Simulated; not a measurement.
# AlH2+ (triplet): one geometry, many settings at distance Al1–H2 = 1.887 Å

Aim: run AlH2+ (triplet) at one geometry under a spread of methods and options, and see what each costs and gives.

Program: an electronic-structure code, Gaussian basis. Level of theory: the settings change from run to run. These are calculated values, not measurements.

19 further runs of the same task are left out: 4 for a known fault of the program, 9 that didn't finish, 6 set aside as unsound or not needed.

### 1 What is computed

The geometry derives from a PBE0/def2-TZVP stationary point (not a proven minimum). One bond is set to the value named and the two fragments are kept rigid.

3 atoms, charge 1, spin multiplicity 3.

Atoms are counted from 1 here; the program's logs count them from 0.

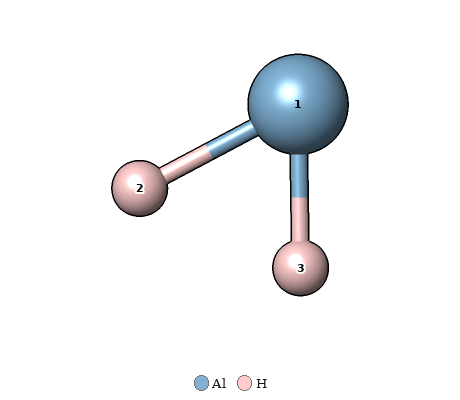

The structure; aluminium light blue, hydrogen pink; atoms are numbered from 1 in the order of the file.

### 2 NEVPT2(2,7)/cc-pVDZ

in.yaml

```yaml
crystal:
  periodic: [false, false, false]
  atoms:
    - {symbol: Al, position_ang: [0.000000, -0.002992, -0.106980]}
    - {symbol: H, position_ang: [0.000000, 0.982664, 1.502135]}
    - {symbol: H, position_ang: [0.000000, -0.902571, 1.361611]}
basis:
  gaussian: {orbitals: cc-pVDZ, point_charges: [{charge: -0.50, position_ang: [3.544, -0.506, 0.075]}]}
total_charge: 1
magnetization: {spin_polarized: false, initial_magnetization: 2}
correlation: {method: sc_nevpt2, electrons: outside_noble_gas, active_space: {window: {electrons: 2, orbitals: 7}}}
```

On the command line:

```
$ dft run in.yaml --threads 1 --pin off --events-out ev --progress --plain --max-ram 2393MiB
```

Standard output:

```text
Functional definition: HF
  name "HF"
  cite "Fock, Z. Phys. 61, 126 (1930) doi:10.1007/BF01340294"
  parent pbe
  exchange = exact_x
  correlation = 0
267 factors; integrals over basis functions are off by at most 1.2e-3 eV
mean field evaluation 1: about -6605.2420 eV, gradient 4.7e0 eV
mean field evaluation 2: about -6605.2442 eV, gradient 4.7e0 eV
mean field evaluation 4: about -6605.5979 eV, gradient 6.5e-1 eV
mean field evaluation 8: about -6605.6323 eV, gradient 5.3e-2 eV
mean field -6605.63235131 eV, -242.7525114522 hartree, gradient 2.6e-6 eV, S^2 2.000000; 0 other end points of the search recorded, 0 dependent functions left out
reference -6605.63235131 eV, -242.7525114522 hartree; 8, 6 occupied and 20, 22 virtual orbitals, 267 factors
state -6605.67750560 eV, -242.7541708419 hartree
state -6605.67750560 eV, -242.7541708419 hartree; corrected -6606.85798287 eV, -242.7975525812 hartree
WARN: 1 active orbitals are nearly empty or full. The corrections depend on them more than the energy does, and are more stable in an active space without them
Total energy: -6606.85798287 eV, -242.7975525812 hartree
```

Run time: 1.8 s. Hardware: 1 thread of Intel Xeon Platinum 8259CL at 2.50GHz, shared host.

From the report: 49 determinants; active occupations 1.00, 1.00, 0.00, 0.00, 0.00, 0.00, 0.00. The report marks this result as in doubt.

### 3 CISD/cc-pVTZ

in.yaml

```yaml
crystal:
  periodic: [false, false, false]
  atoms:
    - {symbol: Al, position_ang: [0.000000, -0.002992, -0.106980]}
    - {symbol: H, position_ang: [0.000000, 0.982664, 1.502135]}
    - {symbol: H, position_ang: [0.000000, -0.902571, 1.361611]}
basis:
  gaussian: {orbitals: cc-pVTZ}
total_charge: 1
magnetization: {spin_polarized: false, initial_magnetization: 2}
correlation: {active_space: {ras: {orbitals: [1, 2, 54], electrons: 4, max_holes: 2, max_particles: 2}, fixed_orbitals: true}}
accuracy: high
```

The command is unchanged.

Standard output:

```text
Functional definition: HF
  name "HF"
  cite "Fock, Z. Phys. 61, 126 (1930) doi:10.1007/BF01340294"
  parent pbe
  exchange = exact_x
  correlation = 0
974 factors; integrals over basis functions are off by at most 3.3e-9 eV
mean field evaluation 1: about -6603.3774 eV, gradient 5.5e0 eV
mean field evaluation 2: about -6603.3793 eV, gradient 5.4e0 eV
mean field evaluation 4: about -6603.7794 eV, gradient 7.6e-1 eV
mean field evaluation 8: about -6603.8188 eV, gradient 1.5e-1 eV
mean field evaluation 16: about -6603.8203 eV, gradient 2.1e-8 eV
mean field -6603.82027050 eV, -242.6859187106 hartree, gradient 2.0e-8 eV, S^2 2.000000; 0 other end points of the search recorded, 0 dependent functions left out
reference -6603.82027050 eV, -242.6859187106 hartree; 8, 6 occupied and 54, 56 virtual orbitals, 974 factors
state -6605.65078893 eV, -242.7531890221 hartree
Total energy: -6605.65078893 eV, -242.7531890221 hartree
```

It took 2 s on 1 thread of Intel Xeon Platinum 8259CL at 2.50GHz, shared host.

From the report: 19,935 determinants.

### 4 CCSD on UHF/6-31++G**

in.yaml

```yaml
crystal:
  periodic: [false, false, false]
  atoms:
    - {symbol: Al, position_ang: [0.000000, -0.002992, -0.106980]}
    - {symbol: H, position_ang: [0.000000, 0.982664, 1.502135]}
    - {symbol: H, position_ang: [0.000000, -0.902571, 1.361611]}
basis:
  gaussian: {orbitals: "6-31++G**"}
total_charge: 1
magnetization: {spin_polarized: true, initial_magnetization: 2}
correlation: {method: ccsd, electrons: valence}
scf: {omitted_lower_state_checks: [cluster_reference]}
output: {forces: true}
```

Same command.

Standard output (excerpt; [...] marks lines left out):

```text
Functional definition: HF
  name "HF"
  cite "Fock, Z. Phys. 61, 126 (1930) doi:10.1007/BF01340294"
  parent pbe
[...]
293 factors; integrals over basis functions are off by at most 1.0e-3 eV
[...]
mean field -6603.41592857 eV, -242.6710594190 hartree, gradient 3.9e-6 eV, S^2 2.041499; 0 other end points of the search recorded, 0 dependent functions left out
5 core orbitals not correlated: weight in the atoms' cores, before any rotation towards them, 1.000 or more for the frozen orbitals, at most 0.000 for the correlated occupied ones
reference -6603.41592857 eV, -242.6710594190 hartree; 3, 1 occupied and 27, 29 virtual orbitals, 293 factors
second order -0.85429497 eV of doubles, -0.00000000 eV of singles
cycle   1  -1.07319949 eV  change   -2.2e-1 eV  update   5.2e-2
[...]
cycle  12  -1.26572015 eV  change   -3.2e-7 eV  update   9.1e-7
[...]
Total energy: -6604.68164872 eV, -242.7175737765 hartree
Atom 0 at     0.000000    -0.002992    -0.106980 Å, force     0.000000     0.115445     0.745723 eV/Å
Atom 1 at     0.000000     0.982664     1.502135 Å, force    -0.000000    -0.115565    -0.454382 eV/Å
Atom 2 at     0.000000    -0.902571     1.361611 Å, force    -0.000000     0.000121    -0.291341 eV/Å
Dipole moment:     0.000000     0.025481    -0.060152 e Å
Checks for a lower state left out: cluster_reference
```

Wall time 0.96 s (1 thread of Intel Xeon Platinum 8259CL at 2.50GHz, shared host).

From the report: ⟨S²⟩ of the determinant 2.041 (pure triplet: 2.00); correlation -1.2657 eV; T1 0.027; largest double amplitude 0.09.

### 5 MRCISD+Q(relaxed)(4,7)/cc-pVDZ

in.yaml

```yaml
crystal:
  periodic: [false, false, false]
  atoms:
    - {symbol: Al, position_ang: [0.000000, -0.002992, -0.106980]}
    - {symbol: H, position_ang: [0.000000, 0.982664, 1.502135]}
    - {symbol: H, position_ang: [0.000000, -0.902571, 1.361611]}
basis:
  gaussian: {orbitals: cc-pVDZ}
total_charge: 1
magnetization: {spin_polarized: false, initial_magnetization: 2}
correlation: {method: fic_mrcisd_q_relaxed, electrons: valence, active_space: {window: {electrons: 4, orbitals: 7}}}
```

Launched as before.

Standard output (excerpt; [...] marks lines left out):

```text
Functional definition: HF
  name "HF"
  cite "Fock, Z. Phys. 61, 126 (1930) doi:10.1007/BF01340294"
  parent pbe
[...]
267 factors; integrals over basis functions are off by at most 1.2e-3 eV
[...]
mean field -6603.56127922 eV, -242.6764009568 hartree, gradient 1.9e-6 eV, S^2 2.000000; 0 other end points of the search recorded, 0 dependent functions left out
reference -6603.56127922 eV, -242.6764009568 hartree; 8, 6 occupied and 20, 22 virtual orbitals, 267 factors
state -6604.75511677 eV, -242.7202736773 hartree
contracted CI cycle   1: correlation 0.00000000 eV, 0.0000000000 hartree, residual 4.79e0 eV
contracted CI cycle   2: correlation -0.44292987 eV, -0.0162773724 hartree, residual 1.12e0 eV
contracted CI cycle   3: correlation -0.46779485 eV, -0.0171911435 hartree, residual 3.61e-1 eV
contracted CI cycle   4: correlation -0.47075943 eV, -0.0173000898 hartree, residual 1.20e-1 eV
contracted CI cycle   5: correlation -0.47107174 eV, -0.0173115670 hartree, residual 4.22e-2 eV
contracted CI cycle   6: correlation -0.47111615 eV, -0.0173131993 hartree, residual 2.00e-2 eV
contracted CI cycle   7: correlation -0.47112725 eV, -0.0173136072 hartree, residual 1.12e-2 eV
contracted CI cycle   8: correlation -0.47113015 eV, -0.0173137135 hartree, residual 5.48e-3 eV
contracted CI cycle   9: correlation -0.47113086 eV, -0.0173137398 hartree, residual 2.53e-3 eV
contracted CI cycle  10: correlation -0.47113101 eV, -0.0173137452 hartree, residual 8.84e-4 eV
state -6604.75511677 eV, -242.7202736773 hartree; corrected -6605.23207610 eV, -242.7378016094 hartree
Total energy: -6605.23207610 eV, -242.7378016094 hartree
```

Wall time 1.8 s (1 thread of Intel Xeon Platinum 8259CL at 2.50GHz, shared host).

From the report: 261 determinants; active occupations 1.93, 1.00, 0.99, 0.03, 0.03, 0.02, 0.00.

### 6 BCCD(T) on ROHF/aug-cc-pVDZ

in.yaml

```yaml
crystal:
  periodic: [false, false, false]
  atoms:
    - {symbol: Al, position_ang: [0.000000, -0.002992, -0.106980]}
    - {symbol: H, position_ang: [0.000000, 0.982664, 1.502135]}
    - {symbol: H, position_ang: [0.000000, -0.902571, 1.361611]}
basis:
  gaussian: {orbitals: aug-cc-pVDZ}
total_charge: 1
magnetization: {spin_polarized: false, initial_magnetization: 2}
hamiltonian: {pseudopotentials: {relativity: none}}
correlation: {method: bccd_t, electrons: outside_noble_gas}
```

Same command.

Standard output (excerpt; [...] marks lines left out):

```text
Functional definition: HF
  name "HF"
  cite "Fock, Z. Phys. 61, 126 (1930) doi:10.1007/BF01340294"
  parent pbe
[...]
439 factors; integrals over basis functions are off by at most 1.1e-3 eV
[...]
mean field -6603.58878698 eV, -242.6774118481 hartree, gradient 3.8e-6 eV, S^2 2.000000; 0 other end points of the search recorded, 0 dependent functions left out
[...]
5 core orbitals not correlated: weight in the atoms' cores, before any rotation towards them, 1.000 or more for the frozen orbitals, at most 0.000 for the correlated occupied ones
reference -6603.58878698 eV, -242.6774118481 hartree; 3, 1 occupied and 37, 39 virtual orbitals, 439 factors
second order -1.06937782 eV of doubles, -0.13207470 eV of singles
cycle   1  -1.50974739 eV  change   -3.0e-1 eV  update   5.8e-2
[...]
cycle  12  -1.68753215 eV  change   -2.4e-6 eV  update   3.0e-6
perturbative correction -0.03030920 eV, -0.0011138426 hartree
Total energy: -6605.30662832 eV, -242.7405413532 hartree
```

Run time: 1.4 s. Hardware: 1 thread of Intel Xeon Platinum 8259CL at 2.50GHz, shared host.

From the report: correlation -1.7178 eV; largest double amplitude 0.08.

### 7 The runs in one table

Where basis and cores are those of an earlier FCI/cc-pVTZ run (-6605.6997 eV), and the state is the same kind, the miss against it is given. † marks a result that the program doubts.

```
                                        level         correlated  functions  energy (eV)  from FCI (meV)    time
NEVPT2(2,7)/cc-pVDZ (beside a point charge) †  outside noble gas         28   -6606.8580                   1.8 s
                                 CISD/cc-pVTZ  outside noble gas         62   -6605.6508            49.0     2 s
                        CCSD on UHF/6-31++G**            valence         35   -6604.6816                  0.96 s
               MRCISD+Q(relaxed)(4,7)/cc-pVDZ            valence         28   -6605.2321                   1.8 s
                  BCCD(T) on ROHF/aug-cc-pVDZ  outside noble gas         45   -6605.3066                   1.4 s
```

### 8 Results

```
quantity                          value
    runs                              5
quickest  CCSD on UHF/6-31++G**, 0.96 s
 slowest              CISD/cc-pVTZ, 2 s
```

What this shows: Total energies in different bases, with other cores or another treatment of relativity can't be set against each other. CISD/cc-pVTZ took 2 times as long as CCSD on UHF/6-31++G**; the jobs differ in more than the method.
